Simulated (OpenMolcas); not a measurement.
V³⁺: multiconfigurational calculation

V³⁺, among 6 point charges of −2 e at 2.38 Å, octahedron (Oh), whose field is part of the energies. Computed at this level: state-averaged CASSCF, active space 2 electrons in the shell 3d, basis ANO-RCC-VTZP, DKH2 scalar Hamiltonian, spin-orbit coupling by RASSI with atomic mean-field integrals (OpenMolcas).

The input:
```
&GATEWAY
Coord
1

V 0.0 0.0 0.0
Basis=ANO-RCC-VTZP
Group=XYZ
NoMove
AngMom=0.0 0.0 0.0
AMFI
XField
3 Angstrom 0
2.380000 0.000000 0.000000 -2.000000
0.000000 2.380000 0.000000 -2.000000
0.000000 0.000000 2.380000 -2.000000
&SEWARD
&RASSCF
FileOrb=start.orb
Symmetry=1
Spin=3
nActEl=2 0 0
Inactive=3 6
Ras2=5 0
CIRoot=10 10 1
SDav=10
CIMx=300
Iter=120 100
PrWF=0.3
OrbListing=Nothing
MaxOrb=0
>>> COPY $Project.JobIph JOB001
&RASSCF
FileOrb=start.orb
Symmetry=1
Spin=1
nActEl=2 0 0
Inactive=3 6
Ras2=5 0
CIRoot=15 15 1
SDav=15
CIMx=300
Iter=120 100
PrWF=0.3
OrbListing=Nothing
MaxOrb=0
>>> COPY $Project.JobIph JOB002
&RASSI
NrOfJobIphs=2 10 15
1 2 3 4 5 6 7 8 9 10
1 2 3 4 5 6 7 8 9 10 11 12 13 14 15
IphNames
JOB001
JOB002
EJob
SpinOrbit
DIPRint=1.0
SOCoupling=1000.0
Subsets=2
Property=9
'ANGMOM' 1 'ANGMOM' 2 'ANGMOM' 3 'MLTPL  1' 1 'MLTPL  1' 2 'MLTPL  1' 3
'AMFI' 1 'AMFI' 2 'AMFI' 3
SOProperty=3
'ANGMOM' 1 'ANGMOM' 2 'ANGMOM' 3
```

The file start.orb holds starting orbitals from an earlier step. A driver script formed the levels outside the program, from RASSI's spin-orbit matrix and the active-space energies, averaged over the components of each term or state.

Hardware: 1 thread of Arm Neoverse N1, 24 GiB of memory available, shared host.

Launched with:
```bash
OMP_NUM_THREADS=1 MOLCAS_MEM=1689 MOLCAS_PROJECT=a pymolcas a.inp > a.log  # once for each step of the input, in one work folder
```

Log (extracts):
```
--- SEWARD ---
Basis set label: V.ANO-RCC...6S5P3D2F1G.

      Electronic valence basis set:
      ------------------
      Associated Effective Charge  23.000000 au
      Associated Actual Charge     23.000000 au
      Nuclear Model: Point charge

      Shell  nPrim  nBasis  Cartesian Spherical Contaminant
         s      21       6        X
         p      15       5        X
         d      10       3                 X
         f       6       2                 X
         g       4       1                 X
                  Relativistic Douglas-Kroll-Hess integrals:
                    - DKH order of Hamiltonian: 2
                    - DKH order of Properties : 0
                  Atomic mean-field integrals
--- RASSCF ---
Wave function specifications:
      -----------------------------

      Number of closed shell electrons          18
      Number of electrons in active shells       2
      Max number of holes in RAS1 space          0
      Max nr of electrons in RAS3 space          0
      Number of inactive orbitals                9
      Number of active orbitals                  5
      Number of secondary orbitals              45
      Spin quantum number                      1.0
      State symmetry                             1
Orbital specifications:
      -----------------------

      Symmetry species                           1   2
                                                ag  au
      Frozen orbitals                            0   0
      Inactive orbitals                          3   6
      Active orbitals                            5   0
      RAS1 orbitals                              0   0
      RAS2 orbitals                              5   0
      RAS3 orbitals                              0   0
      Secondary orbitals                        22  23
      Deleted orbitals                           0   0
      Number of basis functions                 30  29
      Number of CSFs                            10
      Number of root(s) required                10
      Iter CI   SX   CI       RASSCF       Energy    max ROT     max BLB   max BLB  Level Ln srch  Step   QN
          iter iter root      energy       change     param      element    value   shift minimum  type update
 Nr of preliminary CI iterations:   1
        1   1    9    0  -954.19040270    0.00E+00  -1.99E-01*   6  12 2 -3.25E-01*  0.50   0.00    SX    NO
        2   1    9    0  -954.35622091   -1.66E-01*  3.10E-02    3  11 1 -9.07E-02*  0.66   0.00    SX    NO
        3   1    8    0  -954.36449536   -8.27E-03* -1.35E-02    2  11 1 -8.08E-03*  0.65   0.00    SX    NO
        4   1    8    0  -954.36508527   -5.90E-04*  3.74E-03    3  11 1 -5.62E-03*  0.66   0.00    SX    NO
        5   1    7    0  -954.36514175   -5.65E-05*  1.76E-03    3  11 1 -1.48E-03*  0.66   1.47    LS   YES
        6   1    7    0  -954.36514826   -6.52E-06* -2.76E-04    4  13 2  6.83E-04*  0.66   1.01    QN   YES
        7   1    6    0  -954.36514894   -6.77E-07*  6.22E-05    6  12 2  1.30E-04*  0.66   1.05    QN   YES
        8   1    5    0  -954.36514898   -3.39E-08* -1.00E-05    4   7 2 -2.56E-05   0.66   1.18    QN   YES
        9   1    3    0  -954.36514898   -9.17E-10  -1.03E-06    3  11 1  1.97E-06   0.66   1.02    QN   YES
      Convergence after  9 iterations
       10   1    3    0  -954.36514898   -6.03E-12  -1.03E-06    3  11 1  5.16E-07   0.66   1.02    QN   YES
      Natural orbitals and occupation numbers for root  1
      sym 1:   0.158467   0.841533  -0.000000   0.841533   0.158467
      Natural orbitals and occupation numbers for root  2
      sym 1:   0.955697   0.044303  -0.000000   0.955697   0.044303
      Natural orbitals and occupation numbers for root  3
      sym 1:   0.044323  -0.000000   0.955677   0.955677   0.044323
::    RASSCF root number  1 Total energy:   -954.39413276
::    RASSCF root number  2 Total energy:   -954.39413276
::    RASSCF root number  3 Total energy:   -954.39413276
::    RASSCF root number  4 Total energy:   -954.38523545
::    RASSCF root number  5 Total energy:   -954.38523545
::    RASSCF root number  6 Total energy:   -954.38523545
::    RASSCF root number  7 Total energy:   -954.37430878
::    RASSCF root number  8 Total energy:   -954.31302545
::    RASSCF root number  9 Total energy:   -954.31302545
::    RASSCF root number 10 Total energy:   -954.31302545
--- RASSCF ---
Wave function specifications:
      -----------------------------

      Number of closed shell electrons          18
      Number of electrons in active shells       2
      Max number of holes in RAS1 space          0
      Max nr of electrons in RAS3 space          0
      Number of inactive orbitals                9
      Number of active orbitals                  5
      Number of secondary orbitals              45
      Spin quantum number                      0.0
      State symmetry                             1
Orbital specifications:
      -----------------------

      Symmetry species                           1   2
                                                ag  au
      Frozen orbitals                            0   0
      Inactive orbitals                          3   6
      Active orbitals                            5   0
      RAS1 orbitals                              0   0
      RAS2 orbitals                              5   0
      RAS3 orbitals                              0   0
      Secondary orbitals                        22  23
      Deleted orbitals                           0   0
      Number of basis functions                 30  29
      Number of CSFs                            15
      Number of root(s) required                15
      Iter CI   SX   CI       RASSCF       Energy    max ROT     max BLB   max BLB  Level Ln srch  Step   QN
          iter iter root      energy       change     param      element    value   shift minimum  type update
 Nr of preliminary CI iterations:   1
        1   1    7    0  -954.29310805    0.00E+00   1.16E-02    5  13 1 -6.74E-03*  0.66   0.00    SX    NO
        2   1    8    0  -954.29364606   -5.38E-04* -3.22E-03    4  12 2 -5.94E-03*  0.65   0.00    SX    NO
        3   1    7    0  -954.29370143   -5.54E-05* -1.34E-03    4  12 2 -1.35E-03*  0.65   0.00    SX    NO
        4   1    7    0  -954.29370842   -6.99E-06* -4.79E-04    4  12 2 -6.00E-04*  0.65   0.00    SX    NO
        5   1    6    0  -954.29370934   -9.26E-07*  2.76E-04    4  12 2 -2.02E-04*  0.65   1.58    LS   YES
        6   1    5    0  -954.29370949   -1.43E-07* -1.15E-05    4  15 2 -4.13E-05   0.65   1.00    QN   YES
        7   1    4    0  -954.29370949   -1.14E-09   4.47E-06    4   9 2  4.09E-06   0.65   1.06    QN   YES
      Convergence after  7 iterations
        8   1    4    0  -954.29370949   -6.61E-11   4.47E-06    1  12 2  6.40E-07   0.65   1.06    QN   YES
      Natural orbitals and occupation numbers for root  1
      sym 1:   0.400806   0.599048   0.402351   0.597795   0.000000
      Natural orbitals and occupation numbers for root  2
      sym 1:   0.695599   0.693735   0.000002   0.303899   0.306764
      Natural orbitals and occupation numbers for root  3
      sym 1:   0.291184   0.703772   0.000212   0.685379   0.319454
::    RASSCF root number  1 Total energy:   -954.32919650
::    RASSCF root number  2 Total energy:   -954.32919650
::    RASSCF root number  3 Total energy:   -954.32919650
::    RASSCF root number  4 Total energy:   -954.32574863
::    RASSCF root number  5 Total energy:   -954.32574863
::    RASSCF root number  6 Total energy:   -954.29487590
::    RASSCF root number  7 Total energy:   -954.29487590
::    RASSCF root number  8 Total energy:   -954.29487590
::    RASSCF root number  9 Total energy:   -954.28944975
::    RASSCF root number 10 Total energy:   -954.28944975
::    RASSCF root number 11 Total energy:   -954.28944975
::    RASSCF root number 12 Total energy:   -954.28822898
::    RASSCF root number 13 Total energy:   -954.28719950
::    RASSCF root number 14 Total energy:   -954.28719950
::    RASSCF root number 15 Total energy:   -954.15095061
--- RASSI ---
SPIN-FREE ENERGIES:
  (Shifted by EMIN (a.u.) =       -954.3941327629)

 SF State       Relative EMIN(au)   Rel lowest level(eV)    D:o, cm**(-1)      L_eff

     1             0.0000000000        0.0000000000              0.0000         3.0
     2             0.0000000000        0.0000000000              0.0000         3.0
     3             0.0000000000        0.0000000000              0.0000         3.0
     4             0.0088973128        0.2421082146           1952.7344         3.0
     5             0.0088973128        0.2421082146           1952.7344         3.0
     6             0.0088973128        0.2421082146           1952.7344         3.0
     7             0.0198239837        0.5394380764           4350.8615         3.0
    11             0.0649362651        1.7670057915          14251.8628         2.1
    12             0.0649362651        1.7670057915          14251.8628         2.1
    13             0.0649362651        1.7670057915          14251.8628         2.1
    14             0.0683841315        1.8608270160          15008.5821         2.3
    15             0.0683841315        1.8608270160          15008.5821         2.3
    10             0.0811073141        2.2070424502          17800.9979         1.0
     8             0.0811073141        2.2070424502          17800.9979         1.0
     9             0.0811073141        2.2070424502          17800.9979         1.0
    16             0.0992568610        2.7009167810          21784.3630         4.0
    17             0.0992568610        2.7009167810          21784.3630         4.0
    18             0.0992568610        2.7009167810          21784.3630         4.0
    19             0.1046830122        2.8485698783          22975.2655         4.0
    20             0.1046830122        2.8485698783          22975.2655         4.0
    21             0.1046830122        2.8485698783          22975.2655         4.0
    22             0.1059037830        2.8817887448          23243.1937         4.0
    23             0.1069332627        2.9098023126          23469.1384         3.8
    24             0.1069332627        2.9098023126          23469.1384         3.8
    25             0.2431821502        6.6173234164          53372.3128         0.1
     Dipole printing threshold changed to   1.00000000E+00
Eigenvalues of complex Hamiltonian:
   -----------------------------------
  (Shifted by EMIN (a.u.) =       -954.3941327629)

 SO State       Relative EMIN(au)   Rel lowest level(eV)    D:o, cm**(-1)     J-value

     1            -0.0009985790        0.0000000000              0.0000         1.9
     2            -0.0009985790        0.0000000000              0.0000         2.1
     3            -0.0008230621        0.0047760584             38.5215         2.1
     4            -0.0008230621        0.0047760584             38.5215         2.2
     5            -0.0008230621        0.0047760584             38.5215         2.2
     6             0.0006099176        0.0437694210            353.0242         2.4
     7             0.0006099176        0.0437694210            353.0242         3.0
     8             0.0006099176        0.0437694210            353.0242         3.0
     9             0.0014238030        0.0659163723            531.6514         3.2
    10             0.0084202552        0.2562995343           2067.1952         2.4
    11             0.0085628329        0.2601792722           2098.4874         2.4
    12             0.0085628329        0.2601792722           2098.4874         2.4
    13             0.0085628329        0.2601792722           2098.4874         2.4
    14             0.0092331764        0.2784202473           2245.6107         3.0
    15             0.0092331764        0.2784202473           2245.6107         2.4
    16             0.0092331764        0.2784202473           2245.6107         3.0
    17             0.0093799735        0.2824147997           2277.8290         3.1
    18             0.0093799735        0.2824147998           2277.8290         2.6
    19             0.0199763765        0.5707576132           4603.4706         2.6
    20             0.0199763765        0.5707576132           4603.4706         2.9
    21             0.0199763765        0.5707576132           4603.4706         2.6
    22             0.0648714605        1.7924150850          14456.8026         1.8
    23             0.0648714605        1.7924150850          14456.8026         1.8
    24             0.0648714605        1.7924150850          14456.8026         1.1
    25             0.0682678446        1.8848354044          15202.2228         2.1
    26             0.0682678446        1.8848354044          15202.2228         1.4
    27             0.0801179373        2.2072928550          17803.0175         0.0
    28             0.0806295303        2.2212140095          17915.2992         0.6
    29             0.0806295303        2.2212140095          17915.2992         1.0
    30             0.0806295303        2.2212140095          17915.2992         0.6
    31             0.0816862550        2.2499689529          18147.2234         1.8
    32             0.0816862550        2.2499689529          18147.2234         1.0
    33             0.0816862550        2.2499689529          18147.2234         1.8
    34             0.0817218145        2.2509365757          18155.0279         2.0
    35             0.0817218145        2.2509365757          18155.0279         1.0
    36             0.0992708162        2.7284692407          22006.5885         3.0
    37             0.0992708162        2.7284692407          22006.5885         3.0
    38             0.0992708162        2.7284692407          22006.5885         3.5
    39             0.1046920723        2.8759891345          23196.4167         1.6
    40             0.1046920723        2.8759891345          23196.4167         3.8
    41             0.1046920723        2.8759891345          23196.4167         3.8
Weights of the five most important spin-orbit-free states for each spin-orbit state.

 SO State  Total energy (au)           Spin-free states, spin, and weights
 -------------------------------------------------------------------------------------------------------
    1        -0.000999       3 1.0  0.4305    2 1.0  0.4134    1 1.0  0.1307    6 1.0  0.0133    5 1.0  0.0067
    2        -0.000999       1 1.0  0.5190    2 1.0  0.2363    3 1.0  0.2193    4 1.0  0.0117    5 1.0  0.0100
    3        -0.000823       3 1.0  0.4895    2 1.0  0.4684    1 1.0  0.0318    5 1.0  0.0050    4 1.0  0.0048
    4        -0.000823       1 1.0  0.4889    2 1.0  0.2789    3 1.0  0.2219    6 1.0  0.0050    4 1.0  0.0026
    5        -0.000823       1 1.0  0.4691    3 1.0  0.2783    2 1.0  0.2424    6 1.0  0.0048    4 1.0  0.0027
    6         0.000610       3 1.0  0.4867    2 1.0  0.4830    1 1.0  0.0186    5 1.0  0.0057    4 1.0  0.0057
    7         0.000610       3 1.0  0.4930    1 1.0  0.4837    2 1.0  0.0115    6 1.0  0.0057    5 1.0  0.0040
    8         0.000610       2 1.0  0.4937    1 1.0  0.4860    3 1.0  0.0086    6 1.0  0.0057    4 1.0  0.0040
    9         0.001424       1 1.0  0.3333    3 1.0  0.3333    2 1.0  0.3333   22 0.0  0.0001   10 1.0  0.0000
   10         0.008420       4 1.0  0.3333    5 1.0  0.3333    6 1.0  0.3333    3 1.0  0.0000    2 1.0  0.0000
   11         0.008563       6 1.0  0.4873    4 1.0  0.2864    5 1.0  0.2013    7 1.0  0.0145    1 1.0  0.0051
   12         0.008563       4 1.0  0.4874    5 1.0  0.4872    7 1.0  0.0145    3 1.0  0.0051    2 1.0  0.0051
```

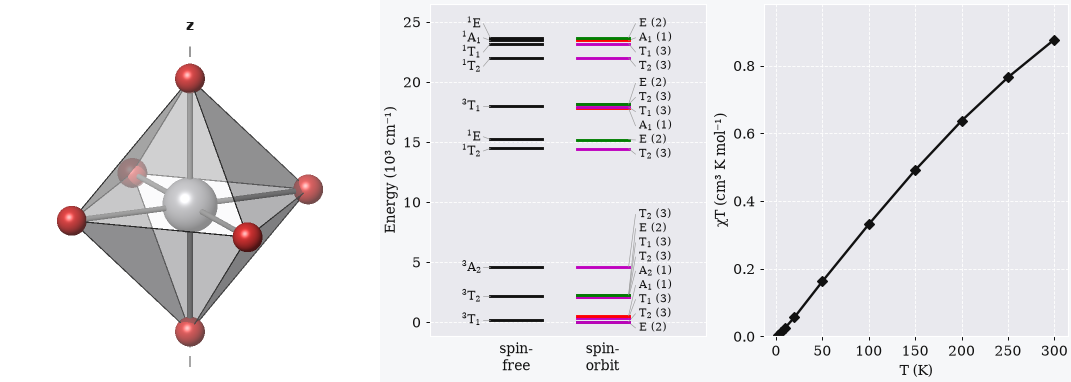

Figure 1. V³⁺ (3d²) among 6 point charges of −2 e at 2.38 Å, arranged as: octahedron (Oh), with its levels and susceptibility. Labels give the representation in O, Td, D4 or D3 as the site allows (double group for half-integer spin) where it could be assigned and, in brackets, the degeneracy; spin-free states, where drawn, share the zero of the spin-orbit levels. Powder susceptibility by Van Vleck's formula. The ground level is E, doubly degenerate, 100 % from states of spin multiplicity 3. Its principal g values are all close to zero. The next level lies at 39 cm⁻¹ (T₂). The lowest spin-free state is ³T₁, from the free-ion F term; of the same spin there follow at 1,950 cm⁻¹ (³T₂), 4,350 cm⁻¹ (³A₂) and 17,800 cm⁻¹ (³T₁) above it. A ligand-field fit to the spin-free states gives |10Dq| = 2,400 cm⁻¹, B = 1,080 and C = 4,020 cm⁻¹ (rms misfit 30 cm⁻¹). χT is 0.00506 cm³ K mol⁻¹ at 2 K and 0.878 at 300 K, an effective moment of 2.65 μB.

Summary:

```tsv
quantity	value
outcome	converged
energy of the lowest spin-free term	−954.39413 hartree
energy of the lowest spin-orbit level	−954.39513 hartree
largest spread among components of a term	0.0 cm⁻¹
wall time	8.2 s
```

Notes:

Without dynamic correlation the splittings between terms come out too large, often by 20 to 50 %. Caveats: point charges lack covalency, field too small at true ligand charges.
